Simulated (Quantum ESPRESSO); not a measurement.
# Magnetic state of NiS from several starts, part 2 of 3

Does NiS prefer parallel or opposed moments, or none?

Quantum ESPRESSO 7.5; LDA with U = 6 eV on Ni d (ortho-atomic projectors); plane waves with GBRV 1.5 LDA potentials, no spin-orbit coupling.

So far: Starting point; Run 1 (ferro ++).

### 3. Start 2: antiferro +−

Contents of pw.in:

```
&CONTROL
  calculation = 'scf'
  prefix = 'pwscf'
  outdir = './tmp'
  pseudo_dir = './pseudo'
  disk_io = 'nowf'
/
&SYSTEM
  ibrav = 0
  celldm(1) = 8
  nat = 4
  ntyp = 3
  ecutwfc = 40
  ecutrho = 280
  nbnd = 33
  occupations = 'smearing'
  smearing = 'fd'
  degauss = 0.00367493
  nspin = 2
  starting_magnetization(1) = 0.1111
  starting_magnetization(2) = -0.1111
  starting_magnetization(3) = 0
/
&ELECTRONS
  conv_thr = 8d-09
  electron_maxstep = 150
  mixing_beta = 0.3
/
ATOMIC_SPECIES
Ni1    58.6934 ni_lda_v1.4.uspp.F.UPF
Ni2    58.6934 ni_lda_v1.4.uspp.F.UPF
S      32.0600 s_lda_v1.4.uspp.F.UPF
CELL_PARAMETERS alat
   0.8139050418763    0.0000000000000    0.0000000000000
  -0.4069525209382    0.7048624425379    0.0000000000000
   0.0000000000000    0.0000000000000    1.2767462129503
ATOMIC_POSITIONS crystal
Ni1     0.0000000000    0.0000000000    0.0000000000
Ni2     0.0000000000    0.0000000000    0.5000000000
S       0.3333333333    0.6666666667    0.2750000000
S       0.6666666667    0.3333333333    0.7750000000
K_POINTS automatic
8 8 4 0 0 0
HUBBARD {ortho-atomic}
U Ni1-3d 6.0000
U Ni2-3d 6.0000
```

Run with:

```sh
$ OMP_NUM_THREADS=1 mpirun -n 2 pw.x -nk 2 -in pw.in > pw.out
```

The log of the run:

```text
[banner, memory and clock lines left out]
Program PWSCF v.7.5 starts

     Message from routine setup:
     using ibrav=0 with symmetry is DISCOURAGED, use correct ibrav instead

     bravais-lattice index     =            0
     lattice parameter (alat)  =       8.0000  a.u.
     unit-cell volume          =     375.0185 (a.u.)^3
     number of atoms/cell      =            4
     number of atomic types    =            3
     number of electrons       =        48.00
     number of Kohn-Sham states=           33
     kinetic-energy cutoff     =      40.0000  Ry
     charge density cutoff     =     280.0000  Ry
     scf convergence threshold =      8.0E-09
     mixing beta               =       0.3000
     number of iterations used =            8  plain     mixing
     Exchange-correlation=  SLA  PZ   NOGX NOGC
                           (   1   1   0   0   0   0   0)
     Hubbard projectors: ortho-atomic
     Hubbard parameters of DFT+U (Dudarev formulation) in eV:
     U(Ni1-3d) =  6.0000
     U(Ni2-3d) =  6.0000

     Internal variables: lda_plus_u =T, lda_plus_u_kind = 0

     Internal variables: orbital_resolved =F, hub_pot_fix =F, apply_U = F

     celldm(1)=   8.000000  celldm(2)=   0.000000  celldm(3)=   0.000000
     celldm(4)=   0.000000  celldm(5)=   0.000000  celldm(6)=   0.000000

     crystal axes: (cart. coord. in units of alat)
               a(1) = (   0.813905   0.000000   0.000000 )
               a(2) = (  -0.406953   0.704862   0.000000 )
               a(3) = (   0.000000   0.000000   1.276746 )

     reciprocal axes: (cart. coord. in units 2 pi/alat)
               b(1) = (  1.228645  0.709358 -0.000000 )
               b(2) = (  0.000000  1.418717  0.000000 )
               b(3) = (  0.000000 -0.000000  0.783241 )

     PseudoPot. # 1 for Ni read from file:
     ni_lda_v1.4.uspp.F.UPF
     Pseudo is Ultrasoft + core correction, Zval = 18.0

     PseudoPot. # 2 for Ni read from file:
     ni_lda_v1.4.uspp.F.UPF
     Pseudo is Ultrasoft + core correction, Zval = 18.0

     PseudoPot. # 3 for S  read from file:
     s_lda_v1.4.uspp.F.UPF
     Pseudo is Ultrasoft + core correction, Zval =  6.0

     atomic species   valence    mass     pseudopotential
     Ni1              18.00    58.69340     Ni( 1.00)
     Ni2              18.00    58.69340     Ni( 1.00)
     S                 6.00    32.06000     S ( 1.00)

     Starting magnetic structure
     atomic species   magnetization
     Ni1             0.111
     Ni2            -0.111
     S               0.000

      6 Sym. Ops. (no inversion) found

   Cartesian axes

     site n.     atom                  positions (alat units)
         1        Ni1    tau(   1) = (   0.0000000   0.0000000   0.0000000  )
         2        Ni2    tau(   2) = (   0.0000000   0.0000000   0.6383731  )
         3        S      tau(   3) = (  -0.0000000   0.4699083   0.3511052  )
         4        S      tau(   4) = (   0.4069525   0.2349541   0.9894783  )

     number of k points=    35  Fermi-Dirac smearing, width (Ry)=  0.0037
                       cart. coord. in units 2pi/alat
        k(    1) = (   0.0000000   0.0000000   0.0000000), wk =   0.0039062
        k(    2) = (   0.0000000   0.0000000   0.1958103), wk =   0.0078125
        k(    3) = (   0.0000000   0.0000000  -0.3916205), wk =   0.0039062
        k(    4) = (   0.0000000   0.1773396   0.0000000), wk =   0.0234375
        k(    5) = (   0.0000000   0.1773396   0.1958103), wk =   0.0234375
        [... 30 further k-points ...]

     Dense  grid:    29677 G-vectors     FFT dimensions: (  36,  36,  60)

     Smooth grid:    12803 G-vectors     FFT dimensions: (  27,  27,  45)

     Check: negative core charge=   -0.000009
     Generating pointlists ...
     new r_m :   0.2272 (alat units)  1.8175 (a.u.) for type    1
     new r_m :   0.2272 (alat units)  1.8175 (a.u.) for type    2
     new r_m :   0.2272 (alat units)  1.8175 (a.u.) for type    3

     Initial potential from superposition of free atoms

     starting charge      43.9999, renormalised to      48.0000

     STARTING HUBBARD OCCUPATIONS:

     =================== HUBBARD OCCUPATIONS ===================
     ------------------------ ATOM    1 ------------------------
     Tr[ns(  1)] (up, down, total) =   5.00000  3.00000  8.00000
     Atomic magnetic moment for atom   1 =   2.00000
     [... lines left out ...]
     ------------------------ ATOM    2 ------------------------
     Tr[ns(  2)] (up, down, total) =   3.00000  5.00000  8.00000
     Atomic magnetic moment for atom   2 =  -2.00000
     [... lines left out ...]
     Number of occupied Hubbard levels =   16.0000

     Atomic wfc used for Hubbard projectors are orthogonalized

     Starting wfcs are   34 randomized atomic wfcs

     Self-consistent Calculation

     iteration #  1     ecut=    40.00 Ry     beta= 0.30
     Davidson diagonalization with overlap
     ethr =  1.00E-02,  avg # of iterations =  6.5

     =================== HUBBARD OCCUPATIONS ===================
     ------------------------ ATOM    1 ------------------------
     Tr[ns(  1)] (up, down, total) =   1.44158  0.57834  2.01992
     Atomic magnetic moment for atom   1 =   0.86324
     [... lines left out ...]
     ------------------------ ATOM    2 ------------------------
     Tr[ns(  2)] (up, down, total) =   0.57731  1.44305  2.02036
     Atomic magnetic moment for atom   2 =  -0.86574
     [... lines left out ...]
     Number of occupied Hubbard levels =    4.0403

     total energy              =    -706.43918285 Ry
     estimated scf accuracy    <      89.10754878 Ry

     total magnetization       =     0.00 Bohr mag/cell
     absolute magnetization    =     2.15 Bohr mag/cell

     iteration #  2     ecut=    40.00 Ry     beta= 0.30
     Davidson diagonalization with overlap
     ethr =  1.00E-02,  avg # of iterations =  3.1

     total energy              =    -732.02459842 Ry
     estimated scf accuracy    <      32.87542337 Ry

     total magnetization       =     0.00 Bohr mag/cell
     absolute magnetization    =     0.20 Bohr mag/cell

     [... further iterations left out ...]

     iteration # 21     ecut=    40.00 Ry     beta= 0.30
     Davidson diagonalization with overlap
     ethr =  1.15E-10,  avg # of iterations =  4.6

     total energy              =    -734.30518614 Ry
     estimated scf accuracy    <       0.00000004 Ry

     total magnetization       =     0.00 Bohr mag/cell
     absolute magnetization    =     2.95 Bohr mag/cell

     iteration # 22     ecut=    40.00 Ry     beta= 0.30
     Davidson diagonalization with overlap
     ethr =  7.64E-11,  avg # of iterations =  2.0

     Magnetic moment per site  (integrated on atomic sphere of radius R)
     atom   1 (R=0.227)  charge= 16.2684  magn=  1.2982
     atom   2 (R=0.227)  charge= 16.2685  magn= -1.2982
     atom   3 (R=0.227)  charge=  3.9265  magn= -0.0219
     atom   4 (R=0.227)  charge=  3.9265  magn=  0.0219

     End of self-consistent calculation

     =================== HUBBARD OCCUPATIONS ===================
     ------------------------ ATOM    1 ------------------------
     Tr[ns(  1)] (up, down, total) =   4.90868  3.60651  8.51520
     Atomic magnetic moment for atom   1 =   1.30217
     [... lines left out ...]
     ------------------------ ATOM    2 ------------------------
     Tr[ns(  2)] (up, down, total) =   3.60652  4.90868  8.51520
     Atomic magnetic moment for atom   2 =  -1.30216
     [... lines left out ...]
     Number of occupied Hubbard levels =   17.0304

     [... lines left out ...]
     the Fermi energy is    12.1820 ev

!    total energy              =    -734.30518615 Ry
     estimated scf accuracy    <          5.5E-09 Ry
     smearing contrib. (-TS)   =      -0.00000132 Ry
     internal energy E=F+TS    =    -734.30518484 Ry

     The total energy is F=E-TS. E is the sum of the following terms:
     one-electron contribution =    -524.06711571 Ry
     hartree contribution      =     285.69951845 Ry
     xc contribution           =     -87.18447622 Ry
     ewald contribution        =    -409.02215425 Ry
     Hubbard energy            =       0.26904290 Ry

     total magnetization       =     0.00 Bohr mag/cell
     absolute magnetization    =     2.95 Bohr mag/cell

     convergence has been achieved in  22 iterations
```

It took 74 s on 2 MPI ranks of Arm Neoverse V2, shared host; peak memory 0.31 GiB; 2.5 min of CPU time.

Spin moment in the atom's sphere by atom:

| atom | spin moment in the atom's sphere (μB) |
| --- | --- |
| Ni1 | 1.30 |
| Ni2 | -1.30 |
| S3 | -0.02 |
| S4 | 0.02 |

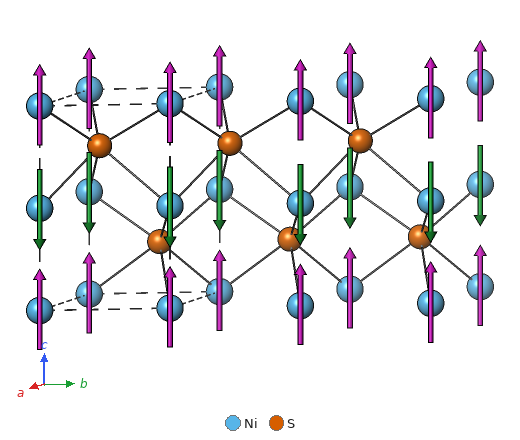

Spin moment in the atom's sphere as arrows, the longest 1.30 μB. Up and down stand for the sign. Arrows give size and sign along the axis of quantisation, drawn up and down the page. The two directions have two colours. Bonds to atoms that aren't drawn are left out. 1×3×1 cells are drawn. Some periodic images of atoms are drawn too.

Numbers from this step:

- smearing term TS: 1.79e-5 eV
- magnetization: 0 μB
- absolute magnetization: 2.948 μB
- final state: antiferromagnetic

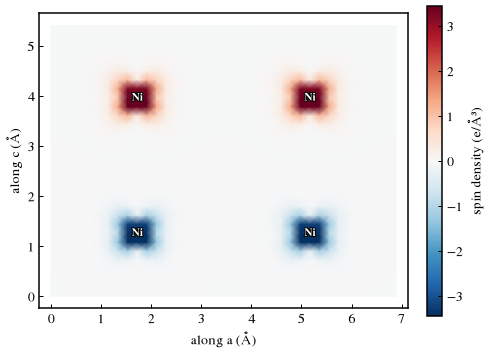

Spin density in the ac plane at fractional y = 0.000, with atoms of Ni within 0.2 Å of it. The map starts off the cell's origin, so that atoms lie inside it.

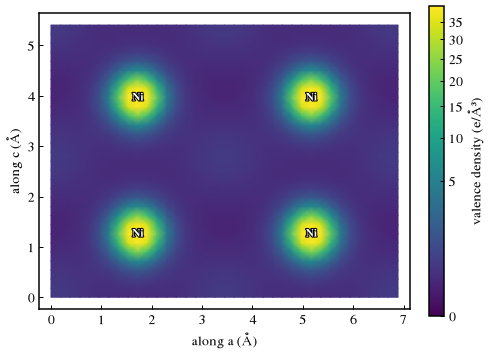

Valence density in the ac plane at fractional y = 0.000, with atoms of Ni within 0.2 Å of it. It is the smooth field of the valence electrons, not physical close to the nuclei. The map starts off the cell's origin, so that atoms lie inside it. The colour scale is stretched toward low values.

### 4. Run 3, typed as antiferro q=(0,1/2,0) +−−+

This order needs a doubled cell of 8 atoms. The wavevector q is in fractions of the reciprocal vectors of the crystal's primitive cell, as the cells of these inputs are built from it; moments change sign between cells as cos(2π q·R).

Contents of pw.in:

```
&CONTROL
  calculation = 'scf'
  prefix = 'pwscf'
  outdir = './tmp'
  pseudo_dir = './pseudo'
  disk_io = 'nowf'
/
&SYSTEM
  ibrav = 0
  celldm(1) = 8
  nat = 8
  ntyp = 3
  ecutwfc = 40
  ecutrho = 280
  nbnd = 61
  occupations = 'smearing'
  smearing = 'fd'
  degauss = 0.00367493
  nspin = 2
  starting_magnetization(1) = 0.1111
  starting_magnetization(2) = -0.1111
  starting_magnetization(3) = 0
/
&ELECTRONS
  conv_thr = 1.6d-08
  electron_maxstep = 150
  mixing_beta = 0.3
/
ATOMIC_SPECIES
Ni1    58.6934 ni_lda_v1.4.uspp.F.UPF
Ni2    58.6934 ni_lda_v1.4.uspp.F.UPF
S      32.0600 s_lda_v1.4.uspp.F.UPF
CELL_PARAMETERS alat
   0.8139050418763    0.0000000000000    0.0000000000000
  -0.8139050418763    1.4097248850759    0.0000000000000
   0.0000000000000    0.0000000000000    1.2767462129503
ATOMIC_POSITIONS crystal
Ni1     0.0000000000    0.0000000000    0.0000000000
Ni2     0.0000000000    0.5000000000    0.0000000000
Ni2     0.0000000000    0.0000000000    0.5000000000
Ni1     0.0000000000    0.5000000000    0.5000000000
S       0.3333333333    0.3333333334    0.2750000000
S       0.3333333333    0.8333333333    0.2750000000
S       0.6666666667    0.1666666666    0.7750000000
S       0.6666666667    0.6666666666    0.7750000000
K_POINTS automatic
8 4 4 0 0 0
HUBBARD {ortho-atomic}
U Ni1-3d 6.0000
U Ni2-3d 6.0000
```

The log of the run:

```text
     [... lines left out ...]
Program PWSCF v.7.5 starts
     [... lines left out ...]
     number of atoms/cell      =            8
     [... lines left out ...]
     number of electrons       =        96.00
     number of Kohn-Sham states=           61
     kinetic-energy cutoff     =      40.0000  Ry
     charge density cutoff     =     280.0000  Ry
     scf convergence threshold =      1.6E-08
     [... lines left out ...]
      4 Sym. Ops. (no inversion) found ( 2 have fractional translation)
     [... lines left out ...]
     number of k points=    39  Fermi-Dirac smearing, width (Ry)=  0.0037
     [... lines left out ...]
     iteration # 23     ecut=    40.00 Ry     beta= 0.30
     [... lines left out ...]
     Magnetic moment per site  (integrated on atomic sphere of radius R)
     atom   1 (R=0.227)  charge= 16.2506  magn=  1.3775
     atom   2 (R=0.227)  charge= 16.2506  magn= -1.3775
     atom   3 (R=0.227)  charge= 16.2506  magn= -1.3775
     atom   4 (R=0.227)  charge= 16.2506  magn=  1.3775
     atom   5 (R=0.227)  charge=  3.9345  magn=  0.0024
     atom   6 (R=0.227)  charge=  3.9345  magn= -0.0024
     atom   7 (R=0.227)  charge=  3.9345  magn=  0.0024
     atom   8 (R=0.227)  charge=  3.9345  magn= -0.0024
     [... lines left out ...]
     Tr[ns(  1)] (up, down, total) =   4.91975  3.55666  8.47641
     [... lines left out ...]
     Tr[ns(  2)] (up, down, total) =   3.55663  4.91977  8.47640
     [... lines left out ...]
     Tr[ns(  3)] (up, down, total) =   3.55663  4.91977  8.47640
     [... lines left out ...]
     Tr[ns(  4)] (up, down, total) =   4.91975  3.55666  8.47641
     [... lines left out ...]
     the Fermi energy is    12.0485 ev
!    total energy              =   -1468.57519857 Ry
     estimated scf accuracy    <          9.7E-09 Ry
     smearing contrib. (-TS)   =      -0.00001484 Ry
     [... lines left out ...]
     total magnetization       =    -0.00 Bohr mag/cell
     absolute magnetization    =     6.10 Bohr mag/cell
     convergence has been achieved in  23 iterations
```

Run time: 6.4 min. Hardware: 2 MPI ranks; peak memory 0.68 GiB; 13 min of CPU time.

Spin moment in the atom's sphere by atom:

| atom | spin moment in the atom's sphere (μB) |
| --- | --- |
| Ni1 | 1.38 |
| Ni2 | -1.38 |
| Ni3 | -1.38 |
| Ni4 | 1.38 |
| S5 | 0.00 |
| S6 | 0.00 |
| S7 | 0.00 |
| S8 | 0.00 |

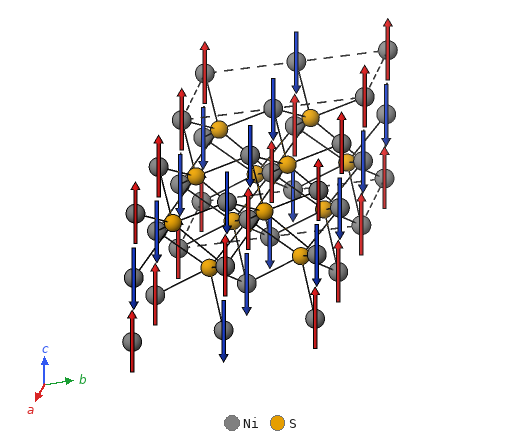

Spin moment in the atom's sphere as arrows, the longest 1.38 μB. Up and down stand for the sign. Arrows give size and sign along the axis of quantisation, drawn up and down the page. The two directions have two colours. Bonds to atoms that aren't drawn are left out. 3×1×1 cells are drawn. Some periodic images of atoms are drawn too.

This step gave:

```
smearing term TS       : 2.02e-4 eV
magnetization          : 0 μB
absolute magnetization : 6.102 μB
final state            : antiferromagnetic
```

### 5. Start 4: antiferro q=(0,0,1/2) +−+−

This order needs a doubled cell of 8 atoms.

Contents of pw.in:

```
&CONTROL
  calculation = 'scf'
  prefix = 'pwscf'
  outdir = './tmp'
  pseudo_dir = './pseudo'
  disk_io = 'nowf'
/
&SYSTEM
  ibrav = 0
  celldm(1) = 8
  nat = 8
  ntyp = 3
  ecutwfc = 40
  ecutrho = 280
  nbnd = 61
  occupations = 'smearing'
  smearing = 'fd'
  degauss = 0.00367493
  nspin = 2
  starting_magnetization(1) = 0.1111
  starting_magnetization(2) = -0.1111
  starting_magnetization(3) = 0
/
&ELECTRONS
  conv_thr = 1.6d-08
  electron_maxstep = 150
  mixing_beta = 0.3
/
ATOMIC_SPECIES
Ni1    58.6934 ni_lda_v1.4.uspp.F.UPF
Ni2    58.6934 ni_lda_v1.4.uspp.F.UPF
S      32.0600 s_lda_v1.4.uspp.F.UPF
CELL_PARAMETERS alat
   0.8139050418763    0.0000000000000    0.0000000000000
  -0.4069525209382    0.7048624425379    0.0000000000000
   0.0000000000000    0.0000000000000    2.5534924259006
ATOMIC_POSITIONS crystal
Ni1     0.0000000000    0.0000000000    0.0000000000
Ni2     0.0000000000    0.0000000000    0.5000000000
Ni1     0.0000000000    0.0000000000    0.2500000000
Ni2     0.0000000000    0.0000000000    0.7500000000
S       0.3333333333    0.6666666667    0.1375000000
S       0.3333333333    0.6666666667    0.6375000000
S       0.6666666667    0.3333333333    0.3875000000
S       0.6666666667    0.3333333333    0.8875000000
K_POINTS automatic
8 8 2 0 0 0
HUBBARD {ortho-atomic}
U Ni1-3d 6.0000
U Ni2-3d 6.0000
```

The log of the run:

```text
     [... lines left out ...]
Program PWSCF v.7.5 starts
     [... lines left out ...]
     number of atoms/cell      =            8
     [... lines left out ...]
     number of electrons       =        96.00
     number of Kohn-Sham states=           61
     kinetic-energy cutoff     =      40.0000  Ry
     charge density cutoff     =     280.0000  Ry
     scf convergence threshold =      1.6E-08
     [... lines left out ...]
      6 Sym. Ops. (no inversion) found
     [... lines left out ...]
     number of k points=    20  Fermi-Dirac smearing, width (Ry)=  0.0037
     [... lines left out ...]
     iteration # 28     ecut=    40.00 Ry     beta= 0.30
     [... lines left out ...]
     Magnetic moment per site  (integrated on atomic sphere of radius R)
     atom   1 (R=0.227)  charge= 16.2598  magn=  1.3484
     atom   2 (R=0.227)  charge= 16.2598  magn= -1.3485
     atom   3 (R=0.227)  charge= 16.2556  magn=  1.3655
     atom   4 (R=0.227)  charge= 16.2556  magn= -1.3655
     atom   5 (R=0.227)  charge=  3.9426  magn=  0.2226
     atom   6 (R=0.227)  charge=  3.9426  magn= -0.2226
     atom   7 (R=0.227)  charge=  3.9215  magn= -0.0276
     atom   8 (R=0.227)  charge=  3.9214  magn=  0.0276
     [... lines left out ...]
     Tr[ns(  1)] (up, down, total) =   4.91723  3.57784  8.49506
     [... lines left out ...]
     Tr[ns(  2)] (up, down, total) =   3.57782  4.91724  8.49506
     [... lines left out ...]
     Tr[ns(  3)] (up, down, total) =   4.91914  3.56752  8.48666
     [... lines left out ...]
     Tr[ns(  4)] (up, down, total) =   3.56755  4.91913  8.48668
     [... lines left out ...]
     the Fermi energy is    12.1142 ev
!    total energy              =   -1468.58156218 Ry
     estimated scf accuracy    <          5.2E-09 Ry
     smearing contrib. (-TS)   =      -0.00014652 Ry
     [... lines left out ...]
     total magnetization       =    -0.00 Bohr mag/cell
     absolute magnetization    =     6.46 Bohr mag/cell
     convergence has been achieved in  28 iterations
```

Run time: 3.8 min. Hardware: 2 MPI ranks; peak memory 0.54 GiB; 7.5 min of CPU time.

Read from the output:

| Quantity | Value |
| --- | --- |
| smearing term TS | 0.001993 eV |
| magnetization | 0 μB |
| absolute magnetization | 6.459 μB |
| final state | antiferromagnetic |
| largest moment | 1.365 μB |

### 6. Run 5, typed as no spin polarisation

Contents of pw.in:

```
&CONTROL
  calculation = 'scf'
  prefix = 'pwscf'
  outdir = './tmp'
  pseudo_dir = './pseudo'
  disk_io = 'nowf'
/
&SYSTEM
  ibrav = 0
  celldm(1) = 8
  nat = 4
  ntyp = 2
  ecutwfc = 40
  ecutrho = 280
  nbnd = 33
  occupations = 'smearing'
  smearing = 'fd'
  degauss = 0.00367493
/
&ELECTRONS
  conv_thr = 8d-09
  electron_maxstep = 150
  mixing_beta = 0.3
/
ATOMIC_SPECIES
Ni     58.6934 ni_lda_v1.4.uspp.F.UPF
S      32.0600 s_lda_v1.4.uspp.F.UPF
CELL_PARAMETERS alat
   0.8139050418763    0.0000000000000    0.0000000000000
  -0.4069525209382    0.7048624425379    0.0000000000000
   0.0000000000000    0.0000000000000    1.2767462129503
ATOMIC_POSITIONS crystal
Ni      0.0000000000    0.0000000000    0.0000000000
Ni      0.0000000000    0.0000000000    0.5000000000
S       0.3333333333    0.6666666667    0.2750000000
S       0.6666666667    0.3333333333    0.7750000000
K_POINTS automatic
8 8 4 0 0 0
HUBBARD {ortho-atomic}
U Ni-3d 6.0000
```

The log of the run:

```text
     [... lines left out ...]
Program PWSCF v.7.5 starts
     [... lines left out ...]
     number of atoms/cell      =            4
     [... lines left out ...]
     number of electrons       =        48.00
     number of Kohn-Sham states=           33
     kinetic-energy cutoff     =      40.0000  Ry
     charge density cutoff     =     280.0000  Ry
     scf convergence threshold =      8.0E-09
     [... lines left out ...]
     12 Sym. Ops. (no inversion) found ( 6 have fractional translation)
     [... lines left out ...]
     number of k points=    30  Fermi-Dirac smearing, width (Ry)=  0.0037
     [... lines left out ...]
     iteration # 21     ecut=    40.00 Ry     beta= 0.30
     [... lines left out ...]
     Tr[ns(  1)] =   8.80879
     [... lines left out ...]
     Tr[ns(  2)] =   8.80879
     [... lines left out ...]
     the Fermi energy is    11.7004 ev
!    total energy              =    -734.22386536 Ry
     estimated scf accuracy    <          8.0E-10 Ry
     smearing contrib. (-TS)   =      -0.00159793 Ry
     [... lines left out ...]
     convergence has been achieved in  21 iterations
```

Wall time 32 s (2 MPI ranks); peak memory 0.24 GiB; 64 s of CPU time.

Read from the output:

| Property | Result |
| --- | --- |
| smearing term TS | 0.02174 eV |
| final state | non-magnetic (no spin polarisation) |

(Continued in part 3 of 3.)

[Logs and program files are shortened in this print: banners, set-up blocks, solver, clock and traceback lines can be left out without a mark of their own.]

[Logs are printed without paths, hosts, clocks, repeated set-up lines and the standing remarks that a program may print on its own settings, such as how far it seeks lower states.]

[Hosts, paths, dates, database ids (printed as entryN), source tags and the programs' standing remarks are cut or masked in the printed files.]

[Where a cell is said to come from a database of computed structures, the database is the Materials Project.]
